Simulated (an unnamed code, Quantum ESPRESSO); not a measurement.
# Bands by layer and vacuum level of monolayer H-MoSe2, part 6 of 7

Aim: the bands that angle-resolved photoemission would see on monolayer H-MoSe2, and the vacuum level.

From the literature, measured:
- Band energy, valence band maximum at K above valence band at Gamma: 0.4 eV (constant-current scanning tunnelling spectroscopy; MBE-grown monolayer on graphite; 77 K; K-point edge taken as mid-point of the transition from TMD to graphite states; MoSe2 spectrum not shown in the passage). “Visualizing band offsets and edge states in bilayer–monolayer transition metal dichalcogenides lateral heterojunction”, 2016, pmc:4735610.
- Band energy, STS feature V2 (band 1 near Gamma), depth below VBM at K: 0.44 eV (STS dI/dV peak; MBE ~0.8 ML film on epitaxial bilayer graphene; 5 K; STS density-of-states peak, assigned to band 1 near Gamma by comparison with ARPES (0.39 eV)). “Observation of giant bandgap renormalization and excitonic effects in a monolayer transition metal dichalcogenide semiconductor”, 2014, arxiv:1404.2331.
- Work function, first field emission resonance, centre of triangular domain (approximates local work function): 4.88 eV (field emission resonances in dz/dV STS; MBE-grown single layer on graphite, pristine triangular domain; 77 K; First field emission resonance, only related to the local work function; tip field shifts it; nanometre-sized domain on HOPG). “Selective self-assembly of 2,3-diaminophenazine molecules on MoSe2 mirror twin boundaries”, 2019, pmc:6599086.

The unnamed code and Quantum ESPRESSO 7.5; DFT, LDA, plane-wave PAW, default files, scalar-relativistic (the session's first sound run).

So far. Step 4 (Bands by layer): The largest force component on a free atom is 0.129 eV/Å. The relaxation held a dispersion term that this run leaves out, so the two needn't agree; the term doesn't enter the levels.

## 7. Projected DOS and spectra (continued)

Level of this step: DFT, LDA, plane waves, ultrasoft GBRV pseudopotentials, scalar-relativistic (Quantum ESPRESSO).

Maxima picked by a test of local sharpness, so broad peaks and shoulders can be missing; peaks within 0.45 eV of a curve's cut are left out. Valence peaks, by row, the first 40 of 46 rows:

```
photon energy (eV)  binding energy (eV)  height (% of the maximum within 13 eV)  main shell  its share (%)
              21.2                5.047                                   87.58       Mo 4d          51.97
              21.2                4.347                                   24.57       Mo 4d          50.97
              21.2                3.897                                   96.04       Mo 4d           53.8
              21.2                3.197                                   85.54       Mo 4d          52.92
              21.2                2.897                                   78.34       Mo 4d          67.06
              21.2                2.047                                   77.39       Mo 4d           56.3
              21.2                1.647                                   86.43       Mo 4d          62.95
              21.2               0.7467                                   98.64       Mo 4d          75.57
              21.2               0.5967                                     100       Mo 4d          76.85
                60                14.25                                   7.933       Se 4s          84.42
                60                 13.9                                   10.08       Se 4s          84.12
                60                 12.5                                   89.14       Se 4s          74.51
                60                4.997                                   76.86       Mo 4d          67.47
                60                4.347                                   21.46       Mo 4d          65.49
                60                3.897                                   90.65       Mo 4d          63.96
                60                3.197                                   75.36       Mo 4d           67.4
                60                2.897                                   74.35       Mo 4d          79.29
                60                2.047                                   70.31       Mo 4d          69.53
                60                1.597                                   81.11       Mo 4d          77.05
                60               0.5967                                     100       Mo 4d          86.23
              1487                14.25                                   10.24       Se 4s           87.3
              1487                 13.9                                    12.9       Se 4s          87.75
              1487                13.35                                   31.06       Se 4s           90.4
              1487                 12.5                                     100       Se 4s          88.62
              1487                5.047                                   66.18       Se 4p          62.01
              1487                4.347                                   18.78       Se 4p          62.58
              1487                3.847                                   79.58       Se 4p          55.18
              1487                3.197                                   64.18       Se 4p          61.17
              1487                2.947                                    52.6       Se 4p          49.48
              1487                2.047                                   57.66       Se 4p          57.31
              1487                1.697                                   61.21       Se 4p           54.5
              1487                1.447                                    60.4       Se 4p          57.75
              1487               0.7967                                   62.46       Mo 4d          55.76
              1487               0.5967                                   61.29       Mo 4d          61.39
              9252                14.25                                   11.05       Se 4s          89.45
              9252                 13.9                                   13.68       Se 4s          91.53
              9252                13.35                                   32.47       Se 4s          95.69
              9252                 12.5                                     100       Se 4s          98.05
              9252                5.047                                   19.38       Se 4p          74.07
              9252                4.347                                   5.576       Se 4p          73.72
```

Spectra as before, but with a recipe of its own (widths, and in some runs the light), which changes peak heights and what is resolved: Gaussian 0.15 eV, Lorentzian 0.05 eV plus 0 times the binding energy, unpolarised light, analyser at 54.7°, emission 30° from the normal, Fermi edge at 77 K; some photon energies differ too.

## 8. Quantum ESPRESSO: bands

The bands are solved at chosen points on the fixed potential, and their plane-wave coefficients give each state's share by layer.

bands.in

```
&control
  calculation = 'bands'
  prefix = 'pes'
  outdir = './tmp'
  pseudo_dir = './pp'
  verbosity = 'high'
/
&system
  ibrav = 0
  nat = 3
  ntyp = 2
  ecutwfc = 40.0
  ecutrho = 200.0
  occupations = 'smearing'
  nbnd = 21
  smearing = 'fd'
  degauss = 0.00147
/
&electrons
  conv_thr = 1.8e-08
  mixing_beta = 0.3
  electron_maxstep = 120
  mixing_mode = 'local-TF'
  diago_full_acc = .true.
/
ATOMIC_SPECIES
Se 78.9710 se_lda_v1.uspp.F.UPF
Mo 95.9500 mo_lda_v1.uspp.F.UPF
CELL_PARAMETERS angstrom
 3.207597680 -0.000000000 -0.000000000
 -1.603798840 2.777861076 0.000000000
 -0.000000000 0.000000000 18.225535999
ATOMIC_POSITIONS crystal
Se -0.000000000 -0.000000000 0.591150361
Mo 0.333333333 0.666666667 0.499940976
Se -0.000000000 -0.000000000 0.408731329
K_POINTS crystal
48
 0.33333333 0.33333333 0.00000000 1
 0.31666667 0.31666667 0.00000000 1
 0.30000000 0.30000000 0.00000000 1
 0.28333333 0.28333333 0.00000000 1
 0.26666667 0.26666667 0.00000000 1
 0.25000000 0.25000000 0.00000000 1
 ! [... 40 more points ...]
 0.36666667 0.26666667 0.00000000 1
 0.35000000 0.30000000 0.00000000 1
```

Command:

```sh
$ OMP_NUM_THREADS=1 mpirun -n 4 pw.x -nk 4 -in bands.in > bands.out
```

The program printed:

```text
[banner, memory and clock lines left out]
Program PWSCF v.7.5 starts

          URL

     Atomic positions and unit cell read from directory:
     ./tmp/pes.save/

     Message from routine setup:
     using ibrav=0 with symmetry is DISCOURAGED, use correct ibrav instead

     G-vector sticks info

     bravais-lattice index     =            0
     lattice parameter (alat)  =       6.0615  a.u.
     unit-cell volume          =    1095.8909 (a.u.)^3
     number of atoms/cell      =            3
     number of atomic types    =            2
     number of electrons       =        26.00
     number of Kohn-Sham states=           21
     kinetic-energy cutoff     =      40.0000  Ry
     charge density cutoff     =     200.0000  Ry
     Exchange-correlation= SLA  PZ   NOGX NOGC
                           (   1   1   0   0   0   0   0)

     celldm(1)=   6.061481  celldm(2)=   0.000000  celldm(3)=   0.000000
     celldm(4)=   0.000000  celldm(5)=   0.000000  celldm(6)=   0.000000

     crystal axes: (cart. coord. in units of alat)
               a(1) = (   1.000000  -0.000000  -0.000000 )
               a(2) = (  -0.500000   0.866025   0.000000 )
               a(3) = (  -0.000000   0.000000   5.681989 )

     reciprocal axes: (cart. coord. in units 2 pi/alat)
               b(1) = (  1.000000  0.577350  0.000000 )
               b(2) = (  0.000000  1.154701  0.000000 )
               b(3) = (  0.000000  0.000000  0.175995 )

     PseudoPot. # 1 for Se read from file:
     ./pp/se_lda_v1.uspp.F.UPF
     Pseudo is Ultrasoft + core correction, Zval =  6.0
     Generated by new atomic code, or converted to UPF format
     Using radial grid of  877 points,  6 beta functions with:
                l(1) =   0
                l(2) =   0
                l(3) =   1
                l(4) =   1
                l(5) =   2
                l(6) =   2
     Q(r) pseudized with  8 coefficients,  rinner =    1.300   1.300   1.300
                                                       1.300   1.300

     PseudoPot. # 2 for Mo read from file:
     ./pp/mo_lda_v1.uspp.F.UPF
     Pseudo is Ultrasoft + core correction, Zval = 14.0
     Generated by new atomic code, or converted to UPF format
     Using radial grid of  889 points,  6 beta functions with:
                l(1) =   0
                l(2) =   0
                l(3) =   1
                l(4) =   1
                l(5) =   2
                l(6) =   2
     Q(r) pseudized with  6 coefficients,  rinner =    1.000   1.000   1.000
                                                       1.000   1.000

     atomic species   valence    mass     pseudopotential
     Se                6.00    78.97100     Se( 1.00)
     Mo               14.00    95.95000     Mo( 1.00)

      6 Sym. Ops. (no inversion) found

                                    s                        frac. trans.

      isym =  1     identity

 cryst.   s( 1) = (     1          0          0      )
                  (     0          1          0      )
                  (     0          0          1      )

 cart.    s( 1) = (  1.0000000 -0.0000000  0.0000000 )
                  (  0.0000000  1.0000000  0.0000000 )
                  (  0.0000000  0.0000000  1.0000000 )

      isym =  2     120 deg rotation - cryst. axis [0,0,1]

 cryst.   s( 2) = (     0          1          0      )
                  (    -1         -1          0      )
                  (     0          0          1      )

 cart.    s( 2) = ( -0.5000000 -0.8660254  0.0000000 )
                  (  0.8660254 -0.5000000  0.0000000 )
                  (  0.0000000  0.0000000  1.0000000 )

      isym =  3     120 deg rotation - cryst. axis [0,0,-1]

 cryst.   s( 3) = (    -1         -1          0      )
                  (     1          0          0      )
                  (     0          0          1      )

 cart.    s( 3) = ( -0.5000000  0.8660254  0.0000000 )
[...]
isym =  4     inv. 180 deg rotation - cart. axis [1,0,0]

 cryst.   s( 4) = (    -1          0          0      )
[...]
cart.    s( 4) = ( -1.0000000 -0.0000000  0.0000000 )
[...]
isym =  5     inv. 180 deg rotation - cryst. axis [0,1,0]

 cryst.   s( 5) = (     1          1          0      )
[...]
cart.    s( 5) = (  0.5000000  0.8660254  0.0000000 )
[...]
(  0.0000000  0.0000000  1.0000000 )

      isym =  6     inv. 180 deg rotation - cryst. axis [1,1,0]

 cryst.   s( 6) = (     0         -1          0      )
                  (    -1          0          0      )
                  (     0          0          1      )

 cart.    s( 6) = (  0.5000000 -0.8660254  0.0000000 )
                  ( -0.8660254 -0.5000000  0.0000000 )
                  (  0.0000000  0.0000000  1.0000000 )

   Cartesian axes

     site n.     atom                  positions (alat units)
         1        Se     tau(   1) = (   0.0000000   0.0000000   3.3589101  )
         2        Mo     tau(   2) = (  -0.0000000   0.5773503   2.8406593  )
         3        Se     tau(   3) = (   0.0000000   0.0000000   2.3224071  )

   Crystallographic axes

     site n.     atom                  positions (cryst. coord.)
         1        Se     tau(   1) = (  0.0000000  0.0000000  0.5911504  )
         2        Mo     tau(   2) = (  0.3333333  0.6666667  0.4999410  )
[...]
number of k points=    48  Fermi-Dirac smearing, width (Ry)=  0.0015
                       cart. coord. in units 2pi/alat
        k(    1) = (   0.3333333   0.5773503   0.0000000), wk =   0.0416667
        k(    2) = (   0.3166667   0.5484828   0.0000000), wk =   0.0416667
        k(    3) = (   0.3000000   0.5196152   0.0000000), wk =   0.0416667
        k(    4) = (   0.2833333   0.4907477   0.0000000), wk =   0.0416667
        k(    5) = (   0.2666667   0.4618802   0.0000000), wk =   0.0416667
        k(    6) = (   0.2500000   0.4330127   0.0000000), wk =   0.0416667
        k(    7) = (   0.2333333   0.4041452   0.0000000), wk =   0.0416667
        k(    8) = (   0.2166667   0.3752777   0.0000000), wk =   0.0416667
        k(    9) = (   0.2000000   0.3464102   0.0000000), wk =   0.0416667
        k(   10) = (   0.1833333   0.3175426   0.0000000), wk =   0.0416667
[...]
cryst. coord.
[...]
k(   44) = (   0.4166667   0.1666667   0.0000000), wk =   0.0416667
        k(   45) = (   0.4000000   0.2000000   0.0000000), wk =   0.0416667
        k(   46) = (   0.3833333   0.2333333   0.0000000), wk =   0.0416667
        k(   47) = (   0.3666667   0.2666667   0.0000000), wk =   0.0416667
        k(   48) = (   0.3500000   0.3000000   0.0000000), wk =   0.0416667

     Dense  grid:    52433 G-vectors     FFT dimensions: (  27,  27, 160)

     Smooth grid:    37399 G-vectors     FFT dimensions: (  25,  25, 144)

     The potential is recalculated from file :
     ./tmp/pes.save/charge-density

     negative rho (up, down):  2.531E-03 0.000E+00
     Starting wfcs are   21 randomized atomic wfcs

     Band Structure Calculation
     Davidson diagonalization with overlap

     Computing kpt #:     1  of    12 on this pool

     Computing kpt #:     2  of    12 on this pool

     Computing kpt #:     3  of    12 on this pool

     Computing kpt #:     4  of    12 on this pool

     Computing kpt #:     5  of    12 on this pool

     Computing kpt #:     6  of    12 on this pool

     Computing kpt #:     7  of    12 on this pool

     Computing kpt #:     8  of    12 on this pool

     Computing kpt #:     9  of    12 on this pool

     Computing kpt #:    10  of    12 on this pool

     Computing kpt #:    11  of    12 on this pool

     Computing kpt #:    12  of    12 on this pool

     ethr =  6.92E-11,  avg # of iterations = 73.9

     End of band structure calculation

          k = 0.3333 0.5774 0.0000 (  4740 PWs)   bands (ev):

   -60.3116 -34.6129 -34.5715 -34.5482 -12.0137 -12.0051  -5.1856  -4.5973
    -4.0171  -3.2080  -2.9205  -2.0176   0.2263   1.9833   2.7672   3.6185
     5.0901   7.0638   7.0803   9.2006  10.3168

          k = 0.3167 0.5485 0.0000 (  4734 PWs)   bands (ev):

   -60.3118 -34.6183 -34.5642 -34.5485 -12.0210 -12.0174  -5.1689  -4.6800
    -3.9124  -3.1984  -2.9347  -1.9916   0.2010   2.0106   2.7838   3.5818
     5.0660   6.9061   7.3056   9.1443  10.1484

          k = 0.3000 0.5196 0.0000 (  4730 PWs)   bands (ev):

   -60.3122 -34.6273 -34.5496 -34.5491 -12.0571 -12.0441  -5.1147  -4.8199
    -3.7020  -3.1732  -2.9758  -1.9138   0.1280   2.0818   2.8250   3.4724
     5.0000   6.8608   7.5550   8.9926   9.7703

          k = 0.2833 0.4907 0.0000 (  4716 PWs)   bands (ev):

   -60.3131 -34.6341 -34.5515 -34.5317 -12.1270 -12.0839  -5.0189  -4.9314
    -3.4903  -3.1163  -3.0322  -1.7941   0.0235   2.1661   2.8772   3.3087
     4.9054   6.9253   7.8127   8.7849   9.3548

          k = 0.2667 0.4619 0.0000 (  4718 PWs)   bands (ev):

   -60.3144 -34.6368 -34.5542 -34.5137 -12.2275 -12.1399  -4.9918  -4.8800
    -3.3651  -3.0888  -2.9705  -1.6472  -0.0908   2.2212   2.9253   3.1279
     4.7986   7.0754   8.0396   8.5464   8.9942

          k = 0.2500 0.4330 0.0000 (  4706 PWs)   bands (ev):

[...]
4.6964   7.2768   8.0964   8.2862   8.7966

          k = 0.2333 0.4041 0.0000 (  4696 PWs)   bands (ev):

[...]
4.6116   7.4420   7.9717   8.0076   8.6293

          k = 0.2167 0.3753 0.0000 (  4672 PWs)   bands (ev):

[...]
4.5482   7.3353   7.7156   8.0530   8.3440

          k = 0.2000 0.3464 0.0000 (  4676 PWs)   bands (ev):

[...]
4.5002   7.0516   7.4176   7.9865   8.3697

          k = 0.1833 0.3175 0.0000 (  4682 PWs)   bands (ev):

[...]
4.4547   6.7457   7.1213   7.6878   8.6659

[...]
k = 0.4167 0.4330 0.0000 (  4698 PWs)   bands (ev):

[...]
4.5303   6.1895   8.6628   8.9598   9.1993

          k = 0.4000 0.4619 0.0000 (  4708 PWs)   bands (ev):

[...]
4.7068   6.3253   8.6191   8.7788   9.3630

          k = 0.3833 0.4907 0.0000 (  4710 PWs)   bands (ev):

[...]
-3.6379  -2.9614  -2.8583  -1.8863   0.0912   2.1657   2.9751   3.3869
     4.8643   6.4820   8.1522   8.9068   9.6474

          k = 0.3667 0.5196 0.0000 (  4718 PWs)   bands (ev):

   -60.3121 -34.6319 -34.5493 -34.5461 -12.0438 -12.0380  -5.1350  -4.8733
    -3.7356  -3.0953  -2.9509  -1.9453   0.1522   2.0774   2.8545   3.5020
     4.9873   6.6593   7.7188   9.0389   9.9309

          k = 0.3500 0.5485 0.0000 (  4734 PWs)   bands (ev):

   -60.3117 -34.6191 -34.5636 -34.5485 -12.0202 -12.0157  -5.1714  -4.6892
    -3.9129  -3.1898  -2.9311  -1.9960   0.2044   2.0096   2.7875   3.5861
     5.0643   6.8562   7.3501   9.1516  10.1866

     XML data file, pseudopotentials, collected wavefunctions

```

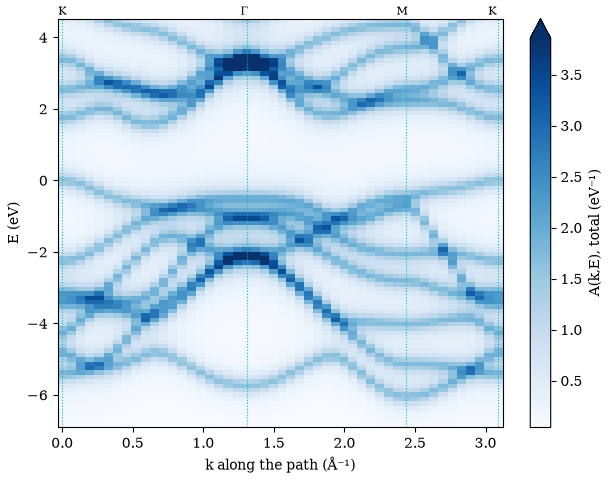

A(k,E), total over k along the path and E. Zero: valence-band maximum.

[end of part 6 of 7]

[Logs are printed without paths, hosts, clocks, repeated set-up lines and the standing remarks that a program may print on its own settings, such as how far it seeks lower states.]

[Hosts, paths, dates, database ids (printed as entryN), source tags and the programs' standing remarks are cut or masked in the printed files.]

[Maps of the electrostatic potential energy from the unnamed code leave out the sawtooth potential of an applied field or a dipole correction, so their vacuum need not be flat; work functions include it.]
